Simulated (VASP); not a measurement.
**PrCoO3: a series over U**

Wanted: how far the results for PrCoO3 hang on the Hubbard correction. The start is a cell from a database of measured crystal structures.

Method: PBEsol, spin-polarised from a ferromagnetic start; plane waves and PAW (Pr, Co, O), in the first sound run; inputs show where later runs differ, in VASP 6.6.1.

**1. Set-up**

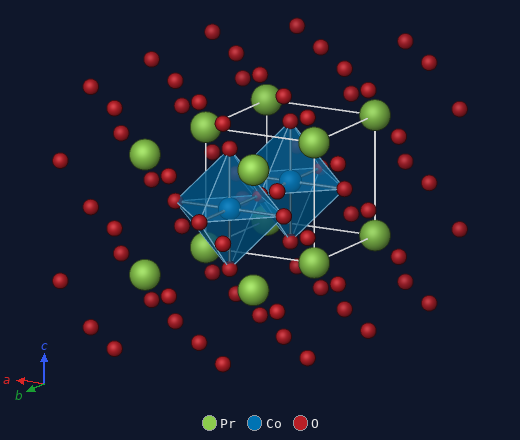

The cell as given, from a free direction (praseodymium green, cobalt blue, oxygen red). 1×2×1 cells are drawn. Some periodic images of atoms are drawn too.

**2. Series over U, start order fm, U 0**

U penalises partly filled orbitals; repeating the run over U shows how far moments and gap depend on it.

INCAR

```
SYSTEM = PrCoO3
PREC = Accurate
ENCUT = 480
EDIFF = 1E-06
NELM = 150
ISMEAR = 0
SIGMA = 0.05
LREAL = .FALSE.
ALGO = Normal
GGA = PS
NBANDS = 30
ISPIN = 2
MAGMOM = 2 2 0 0 0
LASPH = .TRUE.
LMAXMIX = 6
AMIX = 0.2
BMIX = 1E-04
AMIX_MAG = 0.8
BMIX_MAG = 1E-04
LORBIT = 11
LWAVE = .FALSE.
LCHARG = .FALSE.
KPAR = 2
NEDOS = 1200
```

POSCAR

```
PrCoO3
1.0
    3.7800000000      0.0000000000      0.0000000000
    0.0000000000      3.7800000000      0.0000000000
    0.0000000000      0.0000000000      3.7800000000
Pr Co O
1 1 3
Direct
    0.0000000000      0.0000000000      0.0000000000
    0.5000000000      0.5000000000      0.5000000000
    0.5000000000      0.0000000000      0.5000000000
    0.0000000000      0.5000000000      0.5000000000
    0.5000000000      0.5000000000      0.0000000000
```

KPOINTS

```
Automatic mesh
0
Gamma
5 5 5
0 0 0
```

Potentials, in the order of the species: Pr, Co and O (PBE family, release 64).

Launch:

```sh
$ mpirun -np 2 vasp_std
```

Output:

```text
[banner, memory and clock lines left out]
running    2 mpi-ranks, on    1 nodes
 distrk:  each k-point on    1 cores,    2 groups
 distr:  one band on    1 cores,    1 groups

 POSCAR found type information on POSCAR PrCoO
 POSCAR found :  3 types and       5 ions
|                                                                             |
|               ----> ADVICE to this user running VASP <----                  |
|                                                                             |
|     You enforced a specific xc type in the INCAR file but a different       |
|     [... a line on the potential file left out ...]
|     I HOPE YOU KNOW WHAT YOU ARE DOING!                                     |
|                                                                             |

 LDA part: xc-table for (Slater+PW92), standard interpolation
 POSCAR, INCAR and KPOINTS ok, starting setup
 FFT: planning ... GRIDC
 FFT: planning ... GRID_SOFT
 FFT: planning ... GRID
 WAVECAR not read
 entering main loop
       N       E                     dE             d eps       ncg     rms          rms(c)
DAV:   1     0.342223408378E+03    0.34222E+03   -0.17165E+04  1602   0.271E+03
DAV:   2     0.933746797684E+00   -0.34129E+03   -0.30111E+03  1824   0.437E+02
DAV:   3    -0.475940628190E+02   -0.48528E+02   -0.46455E+02  1916   0.193E+02
DAV:   4    -0.494763466295E+02   -0.18823E+01   -0.18116E+01  2126   0.306E+01
DAV:   5    -0.495532042396E+02   -0.76858E-01   -0.75760E-01  1746   0.441E+00    0.361E+01
DAV:   6    -0.604781683065E+02   -0.10925E+02   -0.19355E+02  2048   0.706E+01    0.832E+01
DAV:   7    -0.432742752612E+02    0.17204E+02   -0.87033E+01  2012   0.104E+02    0.466E+01
DAV:   8    -0.408847618892E+02    0.23895E+01   -0.37777E+00  2066   0.152E+01    0.318E+01
DAV:   9    -0.455125270599E+02   -0.46278E+01   -0.54374E+01  2030   0.312E+01    0.668E+01
DAV:  10    -0.445664854693E+02    0.94604E+00   -0.63729E-01  2112   0.571E+00    0.632E+01
DAV:  11    -0.444999086174E+02    0.66577E-01   -0.16698E-02  1988   0.111E+00    0.625E+01
DAV:  12    -0.401452064441E+02    0.43547E+01   -0.75560E+00  1888   0.269E+01    0.142E+01
DAV:  13    -0.401512542220E+02   -0.60478E-02   -0.46348E-01  2126   0.611E+00    0.144E+01
DAV:  14    -0.402692549393E+02   -0.11800E+00   -0.54517E-02  2014   0.312E+00    0.142E+01
DAV:  15    -0.403458615188E+02   -0.76607E-01   -0.22075E-01  1976   0.371E+00    0.965E+00
DAV:  16    -0.404408359092E+02   -0.94974E-01   -0.98766E-01  1778   0.701E+00    0.520E+00
DAV:  17    -0.404498678110E+02   -0.90319E-02   -0.43209E-02  2006   0.185E+00    0.438E+00
DAV:  18    -0.404653622902E+02   -0.15494E-01   -0.14013E-01  1920   0.367E+00    0.466E+00
DAV:  19    -0.404830692292E+02   -0.17707E-01   -0.58563E-02  1916   0.199E+00    0.343E+00
DAV:  20    -0.404832905087E+02   -0.22128E-03   -0.42224E-03  1372   0.712E-01    0.339E+00
DAV:  21    -0.404829719041E+02    0.31860E-03   -0.14344E-02  2022   0.111E+00    0.289E+00
DAV:  22    -0.404679999175E+02    0.14972E-01   -0.13558E-02  1888   0.152E+00    0.235E+00
DAV:  23    -0.404683220510E+02   -0.32213E-03   -0.53181E-03  2032   0.107E+00    0.208E+00
DAV:  24    -0.404720567416E+02   -0.37347E-02   -0.12634E-01  1814   0.241E+00    0.288E+00
DAV:  25    -0.404742915613E+02   -0.22348E-02   -0.11695E-02  2108   0.879E-01    0.181E+00
DAV:  26    -0.404772133598E+02   -0.29218E-02   -0.98634E-04  2080   0.474E-01    0.197E+00
DAV:  27    -0.404813311070E+02   -0.41177E-02   -0.13010E-02  1940   0.109E+00    0.106E+00
DAV:  28    -0.404840151344E+02   -0.26840E-02   -0.20124E-03  2026   0.404E-01    0.799E-01
DAV:  29    -0.404855335205E+02   -0.15184E-02   -0.40625E-03  1978   0.500E-01    0.649E-01
DAV:  30    -0.404865676773E+02   -0.10342E-02   -0.40781E-04  2006   0.232E-01    0.589E-01
DAV:  31    -0.404867769151E+02   -0.20924E-03   -0.42354E-04  1964   0.292E-01    0.422E-01
DAV:  32    -0.404866675539E+02    0.10936E-03   -0.52375E-04  2032   0.174E-01    0.259E-01
DAV:  33    -0.404866863179E+02   -0.18764E-04   -0.78329E-05  2084   0.829E-02    0.170E-01
DAV:  34    -0.404867257792E+02   -0.39461E-04   -0.53997E-05  1954   0.778E-02    0.108E-01
DAV:  35    -0.404867316828E+02   -0.59036E-05   -0.69455E-05  1700   0.564E-02    0.613E-02
DAV:  36    -0.404867340015E+02   -0.23187E-05   -0.72058E-06  1022   0.292E-02    0.326E-02
DAV:  37    -0.404867350139E+02   -0.10124E-05   -0.13792E-06   824   0.161E-02    0.247E-02
DAV:  38    -0.404867353880E+02   -0.37407E-06   -0.11903E-06   688   0.161E-02
   1 F= -.40486735E+02 E0= -.40479931E+02  d E =-.136092E-01  mag=     0.9123
```

The job ended after 46 s (2 MPI ranks of Intel Xeon Platinum 8488C (Sapphire Rapids), shared host; peak memory 0.37 GiB; 88 s of CPU time).

Lines that name or quote the potential files are left out of all logs, and their timing lines are given in words.

OUTCAR, selected parts (step 2):

```text
ion  position               nearest neighbor table
   1  0.000  0.000  0.000-   3 2.67   4 2.67   5 2.67   3 2.67   4 2.67   4 2.67   5 2.67   4 2.67
                             3 2.67   5 2.67   3 2.67   5 2.67   2 3.27   2 3.27   2 3.27   2 3.27
   2  0.500  0.500  0.500-   3 1.89   4 1.89   5 1.89   5 1.89   3 1.89   4 1.89   1 3.27   1 3.27
                             1 3.27   1 3.27   1 3.27   1 3.27   1 3.27   1 3.27
   3  0.500  0.000  0.500-   2 1.89   2 1.89   1 2.67   1 2.67   1 2.67   1 2.67
   4  0.000  0.500  0.500-   2 1.89   2 1.89   1 2.67   1 2.67   1 2.67   1 2.67
   5  0.500  0.500  0.000-   2 1.89   2 1.89   1 2.67   1 2.67   1 2.67   1 2.67

  LATTYP: Found a simple cubic cell.
 ALAT       =     3.7800000000

 Subroutine GETGRP returns: Found 48 space group operations
 (whereof 48 operations were pure point group operations)

The static configuration has the point symmetry O_h .

 Found     10 irreducible k-points:

   k-points           NKPTS =     10   k-points in BZ     NKDIM =     10   number of bands    NBANDS=     30

   dimension x,y,z NGX =    28 NGY =   28 NGZ =   28
   dimension x,y,z NGXF=    56 NGYF=   56 NGZF=   56

   ENCUT  =  480.0 eV  35.28 Ry    5.94 a.u.   6.75  6.75  6.75*2*pi/ulx,y,z

   NELECT =      40.0000    total number of electrons

 k-points in reciprocal lattice and weights: Automatic mesh
   0.00000000  0.00000000  0.00000000       0.008
   0.20000000  0.00000000  0.00000000       0.048
   0.40000000  0.00000000  0.00000000       0.048
   0.20000000  0.20000000  0.00000000       0.096
   0.40000000  0.20000000  0.00000000       0.192
   0.40000000  0.40000000  0.00000000       0.096
   0.20000000  0.20000000  0.20000000       0.064
   0.40000000  0.20000000  0.20000000       0.192
   0.40000000  0.40000000  0.20000000       0.192
   0.40000000  0.40000000  0.40000000       0.064

 average (electrostatic) potential at core
       1 -71.7089       2 -80.8856       3 -67.5901       4 -67.5901       5 -67.5901

 E-fermi :   7.9625

 spin component 1
 k-point     1 :       0.0000    0.0000    0.0000
  band No.  band energies     occupation
    ...
     18       6.3175      1.00000
     19       6.3175      1.00000
     20       7.7203      1.00000
     21       7.7203      1.00000
     22       7.8499      0.99927
     23       8.1842      0.00000
     24       8.1843      0.00000
     25       8.1843      0.00000
     26       8.7640      0.00000
     27       8.7641      0.00000
    ...

 k-point     2 :       0.2000    0.0000    0.0000
  band No.  band energies     occupation
    ...
     17       6.3226      1.00000
     18       7.0631      1.00000
     19       7.0632      1.00000
     20       7.7190      1.00000
     21       7.8827      0.98798
     22       8.0024      0.12910
     23       8.1520      0.00000
     24       8.1521      0.00000
     25       8.5109      0.00000
     26       8.6873      0.00000
    ...

 k-point     3 :       0.4000    0.0000    0.0000
  band No.  band energies     occupation
    ...
     18       7.6746      1.00000
     19       7.6747      1.00000
     20       7.7148      1.00000
     21       7.8565      0.99864
     22       7.9375      0.75981
     23       8.1094      0.00002
     24       8.1095      0.00002
     25       8.4016      0.00000
     26       8.7306      0.00000
     27       8.7307      0.00000
    ...

 k-point     4 :       0.2000    0.2000    0.0000
  band No.  band energies     occupation
    ...
     16       5.4002      1.00000
     17       7.0382      1.00000
     18       7.0682      1.00000
     19       7.1652      1.00000
     20       7.9096      0.93243
     21       8.0140      0.07235
     22       8.0201      0.05157
     23       8.1291      0.00000
     24       8.1705      0.00000
     25       8.4802      0.00000
    ...

 k-point     5 :       0.4000    0.2000    0.0000
  band No.  band energies     occupation
    ...
     17       7.0400      1.00000
     18       7.6531      1.00000
     19       7.6947      1.00000
     20       7.8823      0.98830
     21       7.9479      0.65948
     22       8.0360      0.01870
     23       8.0965      0.00008
     24       8.2266      0.00000
     25       8.4441      0.00000
     26       8.5735      0.00000
    ...

 k-point     6 :       0.4000    0.4000    0.0000
  band No.  band energies     occupation
    ...
     18       7.7519      1.00000
     19       7.7726      1.00000
     20       7.9035      0.95243
     21       7.9359      0.77379
     22       7.9540      0.59438
     23       8.0765      0.00063
     24       8.4044      0.00000
     25       8.4096      0.00000
     26       8.4979      0.00000
     27       8.5204      0.00000
    ...

  Total       -3.2871655     -3.2871655     -3.2871655      0.0000000      0.0000000     -0.0000000
  in kB      -97.5117061    -97.5117061    -97.5117061      0.0000000      0.0000000     -0.0000000
  external PRESSURE =     -97.5117061 kB  Pullay stress =       0.0000000 kB

  energy-cutoff  :      480.00
  volume of cell :       54.01
      direct lattice vectors                 reciprocal lattice vectors
     3.780000000  0.000000000  0.000000000     0.264550265  0.000000000  0.000000000
     0.000000000  3.780000000  0.000000000     0.000000000  0.264550265  0.000000000
     0.000000000  0.000000000  3.780000000     0.000000000  0.000000000  0.264550265

 POSITION                                       TOTAL-FORCE (eV/Angst)
 -----------------------------------------------------------------------------------
      0.00000      0.00000      0.00000         0.000000      0.000000      0.000000
      1.89000      1.89000      1.89000         0.000000      0.000000      0.000000
      1.89000      0.00000      1.89000         0.000000      0.000000      0.000000
      0.00000      1.89000      1.89000         0.000000      0.000000      0.000000
      1.89000      1.89000      0.00000         0.000000      0.000000      0.000000
 -----------------------------------------------------------------------------------
    total drift:                                0.000000      0.000000      0.000000

  FREE ENERGIE OF THE ION-ELECTRON SYSTEM (eV)
  ---------------------------------------------------
  free  energy   TOTEN  =       -40.4867353880 eV

  energy  without entropy=      -40.4731262066  energy(sigma->0) =      -40.47993080

 total charge
# of ion       s       p       d       f       tot
--------------------------------------------------
    1        1.936   5.371   0.378   2.094   9.779
    2        0.428   0.683   7.336   0.000   8.447
    3        1.562   3.425   0.000   0.000   4.987
    4        1.562   3.425   0.000   0.000   4.987
    5        1.562   3.425   0.000   0.000   4.987
--------------------------------------------------
tot          7.050  16.328   7.714   2.094  33.186

 magnetization (x)
# of ion       s       p       d       f       tot
--------------------------------------------------
    1       -0.015  -0.038   0.018   1.864   1.830
    2       -0.010  -0.002  -0.895   0.000  -0.907
    3       -0.006  -0.042   0.000   0.000  -0.048
    4       -0.006  -0.042   0.000   0.000  -0.048
    5       -0.006  -0.042   0.000   0.000  -0.048
--------------------------------------------------
tot         -0.044  -0.165  -0.876   1.864   0.778

[... 6 further parts left out ...]
```

The magnetic state follows from one typed start and may not be the lowest. The k-mesh is coarse for a metal. Without U or exact exchange the f electrons of Pr come out too delocalised, which can shrink the cell and pin f bands at the Fermi level. The PAW data sets were made with PBE, which is usual practice but a small mismatch for other functionals. Oxides and halides of Pr and Co are often magnetic insulators, and a metal at this level, without U or exact exchange, may be an artefact.

Numbers from this step:

```
electronic cycles                                 : 38
electrons                                         : 40
free energy (TOTEN)                               : -40.49 eV
energy at zero smearing                           : -40.48 eV
Fermi energy                                      : 7.963 eV
moment of the cell, from the last line of the log : 0.91 μB
metallic                                          : yes
```

Spin moment in the PAW sphere by atom:

| atom | spin moment in the PAW sphere (μB) |
| --- | --- |
| Pr1 | 1.83 |
| Co2 | -0.91 |
| O3 | -0.05 |
| O4 | -0.05 |
| O5 | -0.05 |

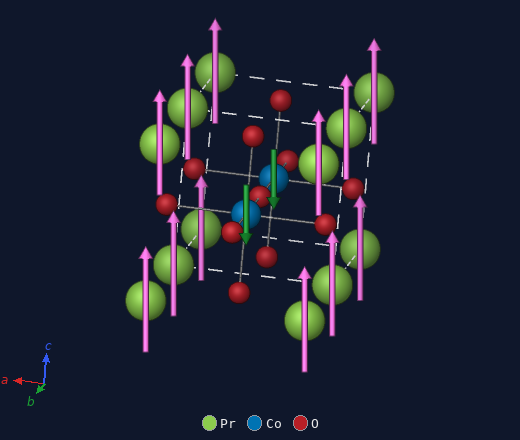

Spin moment in the PAW sphere as arrows, the longest 1.83 μB. Up and down stand for the sign. Arrows give size and sign along the axis of quantisation, drawn up and down the page. The two directions have two colours. 1×2×1 cells are drawn. Some periodic images of atoms are drawn too.

Energy at zero smearing: -40.47993 eV.

[end of part 1 of 5]

[Lines on the potential files, build, host, timing and source positions are cut from VASP's logs without a mark.]

[Logs are printed without paths, hosts, clocks, repeated set-up lines and the standing remarks that a program may print on its own settings, such as how far it seeks lower states.]

[Hosts, paths, dates, database ids (printed as entryN), source tags and the programs' standing remarks are cut or masked in the printed files.]

[Runs that stopped without an error message from VASP are left out.]

[In band tables of VASP the shares of atoms and orbitals are scaled to a sum of 1 inside the atoms' spheres.]
